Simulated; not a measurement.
**Charge state −2 of Zn_C in CaZnC2O6 (R-3)**

Wanted: the geometry of Zn_C at charge −2 in CaZnC2O6 (R-3), and the states that it brings. We take a cell of 80 host atoms with 1 C taken out and 1 Zn put in.

Main program and level: unnamed code; plane-wave PAW DFT, PBEsol; relaxation and single points of a defect supercell at fixed charge in a uniform background.

### Step 1. Set-up

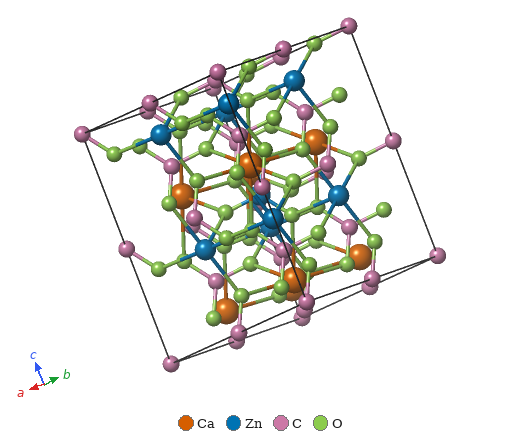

The starting structure, seen slightly off an axis (calcium orange, zinc blue, carbon pink, oxygen green). Bonds to atoms that aren't drawn are left out. Some periodic images of atoms are drawn too.

The cell holds 80 atoms: 8 Ca, 9 Zn, 15 C and 48 O. Its edges and angles: a = 11.991 Å, b = 11.991 Å, c = 11.991 Å, α = 47.3°, β = 47.3°, γ = 47.3°. It derives from CaZnC2O6 (space group R-3). Nearest the centre at fractional (0.379, 0.379, 0.879): Zn13 at 0.00 Å, O57 at 1.29 Å, O35 at 1.29 Å, O6 at 1.29 Å, Zn32 at 3.03 Å, Zn52 at 3.03 Å, Zn2 at 3.03 Å, O58 at 3.07 Å. The cell carries charge −2.

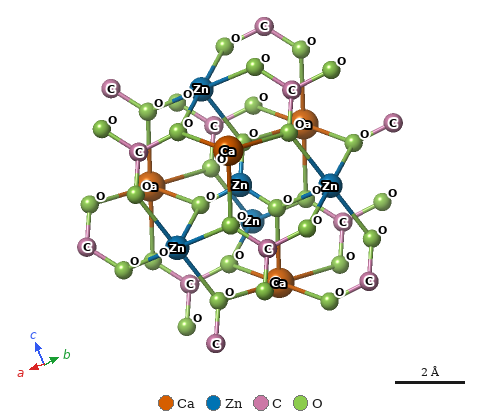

The atoms within 5 Å of the centre.

The host's dielectric constants go in as inputs: (3.38, 3.38, 2.61) for the electrons alone, (10.54, 10.54, 8.61) with the ions, from a response run on this crystal (DFPT, PBEsol) at that run's own cell.

The cell's shortest repeat is 9.6 Å.

### Step 2. Relaxing the atoms, PBEsol

Each atom starts 0.05 Å or so off its site in a random direction: a symmetric start keeps its symmetry, and would miss off-centre moves and Jahn–Teller distortions. Forces are taken at one point at (¼, ¼, ¼). The cell holds 2 electrons more than the neutral one, with a uniform background that keeps it neutral on the whole.

Input file qm2.relax/input.yaml:

```yaml
crystal:
  lattice:
    - [4.80970327, 2.77688344, 10.62710257]
    - [-4.80970327, 2.77688344, 10.62710257]
    - [0.0, -5.55376699, 10.62710255]
  atoms:
    - { symbol: Ca, position: [0.0, 0.0, 0.0] }
    - { symbol: Zn, position: [0.25, 0.25, 0.25] }
    - { symbol: C, position: [0.37886208, 0.37886208, 0.37886208] }
    - { symbol: C, position: [0.12113792, 0.12113792, 0.12113792] }
    - { symbol: O, position: [0.36525568, 0.01819241, 0.25096024] }
    - { symbol: O, position: [0.25096024, 0.36525568, 0.01819241] }
    - { symbol: O, position: [0.01819241, 0.25096024, 0.36525568] }
    - { symbol: O, position: [0.13474432, 0.48180759, 0.24903976] }
    - { symbol: O, position: [0.24903976, 0.13474432, 0.48180759] }
    - { symbol: O, position: [0.48180759, 0.24903976, 0.13474432] }
    - { symbol: Ca, position: [0.0, 0.0, 0.5] }
    - { symbol: Zn, position: [0.25, 0.25, 0.75] }
    - { symbol: Zn, position: [0.37886208, 0.37886208, 0.87886208] }
    - { symbol: C, position: [0.12113792, 0.12113792, 0.62113792] }
    - { symbol: O, position: [0.36525568, 0.01819241, 0.75096024] }
    - { symbol: O, position: [0.25096024, 0.36525568, 0.51819241] }
    - { symbol: O, position: [0.01819241, 0.25096024, 0.86525568] }
    - { symbol: O, position: [0.13474432, 0.48180759, 0.74903976] }
    - { symbol: O, position: [0.24903976, 0.13474432, 0.98180759] }
    - { symbol: O, position: [0.48180759, 0.24903976, 0.63474432] }
    - { symbol: Ca, position: [0.0, 0.5, 0.0] }
    - { symbol: Zn, position: [0.25, 0.75, 0.25] }
    - { symbol: C, position: [0.37886208, 0.87886208, 0.37886208] }
    - { symbol: C, position: [0.12113792, 0.62113792, 0.12113792] }
    - { symbol: O, position: [0.36525568, 0.51819241, 0.25096024] }
    - { symbol: O, position: [0.25096024, 0.86525568, 0.01819241] }
    - { symbol: O, position: [0.01819241, 0.75096024, 0.36525568] }
    - { symbol: O, position: [0.13474432, 0.98180759, 0.24903976] }
    - { symbol: O, position: [0.24903976, 0.63474432, 0.48180759] }
    - { symbol: O, position: [0.48180759, 0.74903976, 0.13474432] }
    - { symbol: Ca, position: [0.0, 0.5, 0.5] }
    - { symbol: Zn, position: [0.25, 0.75, 0.75] }
    - { symbol: C, position: [0.37886208, 0.87886208, 0.87886208] }
    - { symbol: C, position: [0.12113792, 0.62113792, 0.62113792] }
    - { symbol: O, position: [0.36525568, 0.51819241, 0.75096024] }
    - { symbol: O, position: [0.25096024, 0.86525568, 0.51819241] }
    - { symbol: O, position: [0.01819241, 0.75096024, 0.86525568] }
    - { symbol: O, position: [0.13474432, 0.98180759, 0.74903976] }
    - { symbol: O, position: [0.24903976, 0.63474432, 0.98180759] }
    - { symbol: O, position: [0.48180759, 0.74903976, 0.63474432] }
    - { symbol: Ca, position: [0.5, 0.0, 0.0] }
    - { symbol: Zn, position: [0.75, 0.25, 0.25] }
    - { symbol: C, position: [0.87886208, 0.37886208, 0.37886208] }
    - { symbol: C, position: [0.62113792, 0.12113792, 0.12113792] }
    - { symbol: O, position: [0.86525568, 0.01819241, 0.25096024] }
    - { symbol: O, position: [0.75096024, 0.36525568, 0.01819241] }
    - { symbol: O, position: [0.51819241, 0.25096024, 0.36525568] }
    - { symbol: O, position: [0.63474432, 0.48180759, 0.24903976] }
    - { symbol: O, position: [0.74903976, 0.13474432, 0.48180759] }
    - { symbol: O, position: [0.98180759, 0.24903976, 0.13474432] }
    - { symbol: Ca, position: [0.5, 0.0, 0.5] }
    - { symbol: Zn, position: [0.75, 0.25, 0.75] }
    - { symbol: C, position: [0.87886208, 0.37886208, 0.87886208] }
    - { symbol: C, position: [0.62113792, 0.12113792, 0.62113792] }
    - { symbol: O, position: [0.86525568, 0.01819241, 0.75096024] }
    - { symbol: O, position: [0.75096024, 0.36525568, 0.51819241] }
    - { symbol: O, position: [0.51819241, 0.25096024, 0.86525568] }
    - { symbol: O, position: [0.63474432, 0.48180759, 0.74903976] }
    - { symbol: O, position: [0.74903976, 0.13474432, 0.98180759] }
    - { symbol: O, position: [0.98180759, 0.24903976, 0.63474432] }
    - { symbol: Ca, position: [0.5, 0.5, 0.0] }
    - { symbol: Zn, position: [0.75, 0.75, 0.25] }
    - { symbol: C, position: [0.87886208, 0.87886208, 0.37886208] }
    - { symbol: C, position: [0.62113792, 0.62113792, 0.12113792] }
    - { symbol: O, position: [0.86525568, 0.51819241, 0.25096024] }
    - { symbol: O, position: [0.75096024, 0.86525568, 0.01819241] }
    - { symbol: O, position: [0.51819241, 0.75096024, 0.36525568] }
    - { symbol: O, position: [0.63474432, 0.98180759, 0.24903976] }
    - { symbol: O, position: [0.74903976, 0.63474432, 0.48180759] }
    - { symbol: O, position: [0.98180759, 0.74903976, 0.13474432] }
    - { symbol: Ca, position: [0.5, 0.5, 0.5] }
    - { symbol: Zn, position: [0.75, 0.75, 0.75] }
    - { symbol: C, position: [0.87886208, 0.87886208, 0.87886208] }
    - { symbol: C, position: [0.62113792, 0.62113792, 0.62113792] }
    - { symbol: O, position: [0.86525568, 0.51819241, 0.75096024] }
    - { symbol: O, position: [0.75096024, 0.86525568, 0.51819241] }
    - { symbol: O, position: [0.51819241, 0.75096024, 0.86525568] }
    - { symbol: O, position: [0.63474432, 0.98180759, 0.74903976] }
    - { symbol: O, position: [0.74903976, 0.63474432, 0.98180759] }
    - { symbol: O, position: [0.98180759, 0.74903976, 0.63474432] }
  host:
    repeats: [2, 2, 2]
    atoms:
      - { symbol: Ca, position: [0.0, 0.0, 0.0] }
      - { symbol: Zn, position: [0.5, 0.5, 0.5] }
      # ... 8 more atoms of the perfect host
total_charge: -2
basis:
  ecutwfc: 420
  xc_grid: 2
hamiltonian:
  xc: pbesol
kpoints:
  mp_grid: { grid: [1, 1, 1], shift: [0.25, 0.25, 0.25] }
scf:
  occupations: { method: fixed }
  max_iter: 80
output:
  forces: true
  charged_corrections:
    epsilon: [3.38, 3.38, 2.61]
    static_epsilon: [10.54, 10.54, 8.61]
    defect_position: [0.378862, 0.378862, 0.878862]
relax:
  f_tol: 0.02
  max_steps: 80
  random_displacement: { amplitude: 0.05, seed: 1938 }
checkpoint:
  write: "../qm2.relax.run"
  compress: false
  write_wavefunctions: true
  write_every: 100000
```

Launch:

```sh
$ dft run input.yaml --threads 4 --pin off --max-ram 7536MiB --backend cpu --events-out ev --progress --plain --runs-dir out
```

Numbers of over 12 decimals in the logs are rounded to 6 here.

The program printed:

```text
[... repeated set-up lines and file paths are left out, and long positions are rounded to six places ...]
Engine: dft, x86_64-unknown-linux-gnu
Pseudopotentials: kind: paw
Pseudopotential: Ca, paw, valence charge 10, recommended cutoff 420 eV (normal), Ca.paw
Pseudopotential: Zn, paw, valence charge 12, recommended cutoff 420 eV (normal), Zn.paw
Pseudopotential: C, paw, valence charge 4, recommended cutoff 420 eV (normal), C.paw
Pseudopotential: O, paw, valence charge 6, recommended cutoff 420 eV (normal), O.paw
Functional definition: PBEsol
  exchange = pbesol_x
  correlation = pbesol_c
Crystal: 80 atoms, lattice volume = 851.613 Å³
Basis set: ecut = 420 eV, 16631 PW (Γ), exchange–correlation on 162×162×162 points (8 copies of the dense FFT grid, shifted against one another)
Bands: 349, of which v1, the nominal top of the filled ones, is band 269 counted from 1 (268 counted from 0)
Symmetry: 1 space group operations
k-points: 1
Non-local potential: Ca, projectors of the file, l = 0: 3, l = 1: 2, l = 2: 2
Non-local potential: Zn, projectors of the file, l = 0: 2, l = 1: 2, l = 2: 3, l = 3: 1
Non-local potential: C, projectors of the file, l = 0: 2, l = 1: 2, l = 2: 1
Non-local potential: O, projectors of the file, l = 0: 2, l = 1: 2, l = 2: 1
PAW form: soft (Blöchl's): semilocal exchange-correlation on the pseudo side does not see the compensation charge
PAW frozen core: Ca, regenerated for the run's functional, and the local potential with it (the file was generated under x = pbe(κ = 0.804, μ = 0.219515), c = pbe(β = 0.066725))
PAW frozen core: Zn, regenerated for the run's functional, and the local potential with it (the file was generated under x = pbe(κ = 0.804, μ = 0.219515), c = pbe(β = 0.066725))
PAW frozen core: C, regenerated for the run's functional, and the local potential with it (the file was generated under x = pbe(κ = 0.804, μ = 0.219515), c = pbe(β = 0.066725))
PAW frozen core: O, regenerated for the run's functional, and the local potential with it (the file was generated under x = pbe(κ = 0.804, μ = 0.219515), c = pbe(β = 0.066725))
PAW one-centre angular grid: Ca, 110 points (default); XC on 64 Gauss nodes
PAW one-centre angular grid: Zn, 590 points (default); XC on 64 Gauss nodes
PAW one-centre angular grid: C, 110 points (default); XC on 64 Gauss nodes
PAW one-centre angular grid: O, 110 points (default); XC on 64 Gauss nodes
Initial density: superposition of atomic densities (neutral atoms scaled as one to the charged cell's electrons: chi_scale 0, normalization atom), corrected by the library's trained network
Initial wavefunctions: pseudopotential atomic-orbital guess
Functional: x = pbesol(κ = 0.804, μ = 0.123457), c = pbesol(β = 0.046)
SCF iter   1: F=—  HF=-74482.546797 eV  |F-HF|=—  |Δ(HF+E_count)|=         —  Δρ=2.70e-2  dr2=7.11e0  ethr=1.77e-3  ⟨swp⟩=4.0  Hψ=1133  notcnv=0  defer=77
preconditioner: auto → Resta (q_TF=auto, 2.527 Å⁻¹)  ε∞=4.2  [insulator: Δε(μ)=0.372 eV  Ē_g=16.149 eV  n_scr=218 (ndim 8)  ℏωp=29.1 eV  f_vac=0.033  ε∞_Penn≈4.2]
SCF iter   2: F=—  HF=-74485.412310 eV  |F-HF|=—  |Δ(HF+E_count)|=    2.87e0  Δρ=6.34e-2  dr2=5.62e1  ethr=1.32e-3  ⟨swp⟩=2.0  Hψ=558  notcnv=0  defer=74  recentre
SCF iter   3: F=—  HF=-74481.913146 eV  |F-HF|=—  |Δ(HF+E_count)|=    3.50e0  Δρ=2.08e-2  dr2=5.34e0  ethr=1.32e-3  ⟨swp⟩=2.0  Hψ=560  notcnv=0  defer=72
SCF iter   4: F=—  HF=-74481.443270 eV  |F-HF|=—  |Δ(HF+E_count)|=   4.70e-1  Δρ=2.01e-2  dr2=5.80e0  ethr=9.92e-4  ⟨swp⟩=2.0  Hψ=363  notcnv=0  defer=73
SCF iter   5: F=—  HF=-74481.328947 eV  |F-HF|=—  |Δ(HF+E_count)|=   1.14e-1  Δρ=1.25e-2  dr2=2.81e0  ethr=9.92e-4  ⟨swp⟩=1.0  Hψ=278  notcnv=0  defer=71
SCF iter   6: F=—  HF=-74481.265029 eV  |F-HF|=—  |Δ(HF+E_count)|=   6.39e-2  Δρ=3.44e-3  dr2=9.36e-2  ethr=5.23e-4  ⟨swp⟩=1.0  Hψ=278  notcnv=0  defer=71
SCF iter   7: F=—  HF=-74481.269621 eV  |F-HF|=—  |Δ(HF+E_count)|=   4.59e-3  Δρ=1.51e-2  dr2=4.08e0  ethr=1.74e-5  ⟨swp⟩=2.0  Hψ=552  notcnv=0  defer=78
SCF iter   8: F=—  HF=-74481.251026 eV  |F-HF|=—  |Δ(HF+E_count)|=   1.86e-2  Δρ=2.79e-3  dr2=9.11e-2  ethr=1.74e-5  ⟨swp⟩=2.0  Hψ=284  notcnv=0  defer=78
SCF iter   9: F=—  HF=-74481.257689 eV  |F-HF|=—  |Δ(HF+E_count)|=   6.66e-3  Δρ=9.57e-3  dr2=1.62e0  ethr=1.69e-5  ⟨swp⟩=1.0  Hψ=278  notcnv=0  defer=77  recentre
SCF iter  10: F=—  HF=-74481.282232 eV  |F-HF|=—  |Δ(HF+E_count)|=   2.45e-2  Δρ=1.62e-2  dr2=4.77e0  ethr=1.69e-5  ⟨swp⟩=3.0  Hψ=285  notcnv=0  defer=75
SCF iter  11: F=—  HF=-74481.254919 eV  |F-HF|=—  |Δ(HF+E_count)|=   2.73e-2  Δρ=9.94e-3  dr2=1.75e0  ethr=1.69e-5  ⟨swp⟩=2.0  Hψ=279  notcnv=0  defer=76
SCF iter  12: F=—  HF=-74481.249374 eV  |F-HF|=—  |Δ(HF+E_count)|=   5.54e-3  Δρ=1.93e-3  dr2=5.90e-2  ethr=1.69e-5  ⟨swp⟩=2.0  Hψ=279  notcnv=0  defer=71
SCF iter  13: F=—  HF=-74481.248837 eV  |F-HF|=—  |Δ(HF+E_count)|=   5.37e-4  Δρ=9.03e-4  dr2=1.37e-2  ethr=1.10e-5  ⟨swp⟩=1.0  Hψ=278  notcnv=0  defer=71
SCF iter  14: F=—  HF=-74481.249499 eV  |F-HF|=—  |Δ(HF+E_count)|=   6.62e-4  Δρ=4.59e-3  dr2=3.72e-1  ethr=2.55e-6  ⟨swp⟩=2.0  Hψ=279  notcnv=0  defer=71  recentre
SCF iter  15: F=—  HF=-74481.248599 eV  |F-HF|=—  |Δ(HF+E_count)|=   9.00e-4  Δρ=2.98e-4  dr2=1.40e-3  ethr=2.55e-6  ⟨swp⟩=1.0  Hψ=278  notcnv=0  defer=71
[...]
relax step  12: F+E_penalty+E_count = -74510.58084390 eV  Δ(F+E_penalty+E_count) = -9.368e-3 eV  max|allowed force component| = 7.231e-2 eV/Å  Δτ_max = 0.0605 Å  (7 SCF iters, dr2 threshold 2.42e-6 eV, accepted)
relax step  13: F+E_penalty+E_count = -74510.59732797 eV  Δ(F+E_penalty+E_count) = -1.648e-2 eV  max|allowed force component| = 8.706e-2 eV/Å  Δτ_max = 0.0691 Å  (7 SCF iters, dr2 threshold 4.71e-6 eV, accepted)
relax step  14: F+E_penalty+E_count = -74510.62210044 eV  Δ(F+E_penalty+E_count) = -2.477e-2 eV  max|allowed force component| = 1.001e-1 eV/Å  Δτ_max = 0.0630 Å  (7 SCF iters, dr2 threshold 6.83e-6 eV, accepted)
relax step  15: F+E_penalty+E_count = -74510.65151411 eV  Δ(F+E_penalty+E_count) = -2.941e-2 eV  max|allowed force component| = 1.078e-1 eV/Å  Δτ_max = 0.0583 Å  (7 SCF iters, dr2 threshold 1.00e-5 eV, accepted)
relax step  16: F+E_penalty+E_count = -74510.68014459 eV  Δ(F+E_penalty+E_count) = -2.863e-2 eV  max|allowed force component| = 1.634e-1 eV/Å  Δτ_max = 0.0469 Å  (7 SCF iters, dr2 threshold 1.16e-5 eV, accepted)
relax step  17: F+E_penalty+E_count = -74510.70116994 eV  Δ(F+E_penalty+E_count) = -2.103e-2 eV  max|allowed force component| = 3.634e-1 eV/Å  Δτ_max = 0.1924 Å  (8 SCF iters, dr2 threshold 2.67e-5 eV, accepted)
relax step  18: F+E_penalty+E_count = -74510.72328786 eV  Δ(F+E_penalty+E_count) = -2.212e-2 eV  max|allowed force component| = 3.046e-1 eV/Å  Δτ_max = 0.1089 Å  (7 SCF iters, dr2 threshold 1.00e-4 eV, accepted)
relax step  19: F+E_penalty+E_count = -74510.74523263 eV  Δ(F+E_penalty+E_count) = -2.194e-2 eV  max|allowed force component| = 2.116e-1 eV/Å  Δτ_max = 0.0688 Å  (6 SCF iters, dr2 threshold 6.51e-5 eV, accepted)
relax step  20: F+E_penalty+E_count = -74510.75749588 eV  Δ(F+E_penalty+E_count) = -1.226e-2 eV  max|allowed force component| = 3.485e-2 eV/Å  Δτ_max = 0.0253 Å  (5 SCF iters, dr2 threshold 2.16e-5 eV, accepted)
[...]
relax step  21: F+E_penalty+E_count = -74510.75847668 eV  Δ(F+E_penalty+E_count) = -9.808e-4 eV  max|allowed force component| = 1.375e-2 eV/Å  Δτ_max = 0.0078 Å  (7 SCF iters, accepted)
NSCF: frozen V_eff on 1 k-points
the band table was solved once a step of the walk had ended and its energy, with any forces and stress, was formed, with the checks that follow a solve (1464 applications of the Hamiltonian). They found nothing against the state; [...]
SCF converged after 7 iterations
Free energy (F): -74510.758477 eV
Harris-Foulkes:  -74510.758477 eV  (|F-HF|=1.16e-10)
Internal energy: -74510.758477 eV  (E = F + TS)
E sigma→0 (E₀):  -74510.758477 eV
Fermi energy:    6.681089 eV
--- Per-component energies (eV) ---
  E_band       = -1791.446837
  E_kinetic    = 13219.336925
  E_local      = -41476.546338  (includes V_loc(G=0)·N_el)
  E_nonlocal   = 8866.334278
  E_hartree    = 15411.335262
  E_xc         = -6506.100761
  E_vxc        = -7194.507509  (∫ρ·V_xc dr)
  E_paw        = -31639.510342  (= ΣΔE_a)
  E_vpaw       = -6028.854013  (= ΣTr[D̂ρ^β])
  E_aug_tail   = 0.115525  (compensation charges beyond the density's cutoff)
  E_ewald      = -32395.859902
  E_core_change = 10.136876  (= ΣΔE_core)
  E_smearing   = -0.000000  (= −TS)
  E_closure    = 0.000000  (closes the sum)
  E_deformation_potential = -28.596402  (in the stress; not in F)
  Σ components = -74510.758477   (vs F -74510.758477, Δ=0.00e0)
--- Forces (eV/Å), atoms counted from 1 ---
  atom   1  Ca     0.00089987    -0.00100242     0.00039194
  atom   2  Zn    -0.00153636    -0.00126248     0.00542295
  [... 3 atoms left out ...]
  atom   6  O     -0.00315265     0.00199619    -0.00087730
  [... 3 atoms left out ...]
  atom  10  O      0.00478052    -0.00045179     0.00001458
  [... 2 atoms left out ...]
  atom  13  Zn     0.00048420    -0.00195486     0.00435977
  [... 18 atoms left out ...]
  atom  32  Zn    -0.00145249     0.00267659     0.00569909
  [... 2 atoms left out ...]
  atom  35  O      0.00294772     0.00213237    -0.00179596
  [... 3 atoms left out ...]
  atom  39  O     -0.00318687    -0.00340484     0.00027742
  [... 12 atoms left out ...]
  atom  52  Zn     0.00264757     0.00058414     0.00558454
  [... 4 atoms left out ...]
  atom  57  O      0.00057788    -0.00424383    -0.00179993
  atom  58  O     -0.00152106     0.00407978    -0.00002615
  [... 22 atoms left out ...]
  max |Σ_I F_I| component: 1.21e-5 eV/Å
--- Charged-cell corrections in eV (Makov–Payne, q = -2.000 e, ε = [10.540, 10.540, 8.610]) ---
  F (periodic)     = -74510.758477  (uncorrected; the corrections below are reported, never added to it)
  E_corr1          = +0.859934  (monopole, q²α_M/2ε̄L, of the cell on which ε is isotropic)
  F Makov-Payne    = -74509.898543  (F + E_corr1; no measured alignment; for a localised charge, not one spread in a band: unchecked)
  no potential alignment in this run, which stands beside a crystal: run the host's input off dft write-host-input, and read the two finished runs by dft place-levels (neither reads a slab, a wire or a sheet, whose cell leaves a vacuum)
--- Band table (eV) ---
  k-point 0: bands = ["-32.4896", "-32.4701", "-32.4690", "-32.4684", [... 341 left out ...] "15.6706", "15.7869", "15.8657", "15.9672"]
--- Relaxed structure (21 steps of the walk, 21 accepted, 0 SCFs on fresh bases) ---
  F+E_penalty+E_count = -74510.75847668 eV   max|allowed force component| = 1.375e-2 eV/Å
  atoms:
    - { symbol: Ca, position: [-0.001278, -0.013124, 0.011990] }
    - { symbol: Zn, position: [0.241447, 0.232909, 0.262699] }
    [... 3 atoms left out ...]
    - { symbol: O, position: [0.249157, 0.288522, 0.068108] }
    [... 3 atoms left out ...]
    - { symbol: O, position: [0.496194, 0.248967, 0.117773] }
    [... 2 atoms left out ...]
    - { symbol: Zn, position: [0.396649, 0.395511, 0.895265] }
    [... 18 atoms left out ...]
    - { symbol: Zn, position: [0.234234, 0.762743, 0.740069] }
    [... 2 atoms left out ...]
    - { symbol: O, position: [0.289720, 0.568230, 0.747735] }
    [... 3 atoms left out ...]
    - { symbol: O, position: [0.250554, 0.617433, 0.994739] }
    [... 12 atoms left out ...]
    - { symbol: Zn, position: [0.764028, 0.240103, 0.732955] }
    [... 4 atoms left out ...]
    - { symbol: O, position: [0.569472, 0.247852, 0.788484] }
    - { symbol: O, position: [0.618747, 0.494720, 0.749215] }
    [... 22 atoms left out ...]
```

The job ended after 2.7 min (4 threads of INTEL XEON PLATINUM 8581C at 2.30GHz (Emerald Rapids), shared host; peak memory 2.1 GiB; 9.7 min of CPU time).

[end of part 1 of 2]

[Logs are printed without paths, hosts, clocks, repeated set-up lines and the standing remarks that a program may print on its own settings, such as how far it seeks lower states.]

[Hosts, paths, dates, database ids (printed as entryN), source tags and the programs' standing remarks are cut or masked in the printed files.]

[A defect's name tells the site on which it was built; relaxed atoms can leave that site.]

[For some hosts the program warned that the k-mesh of the response run may be too coarse for force constants and the static dielectric constant; such warnings are not shown here.]
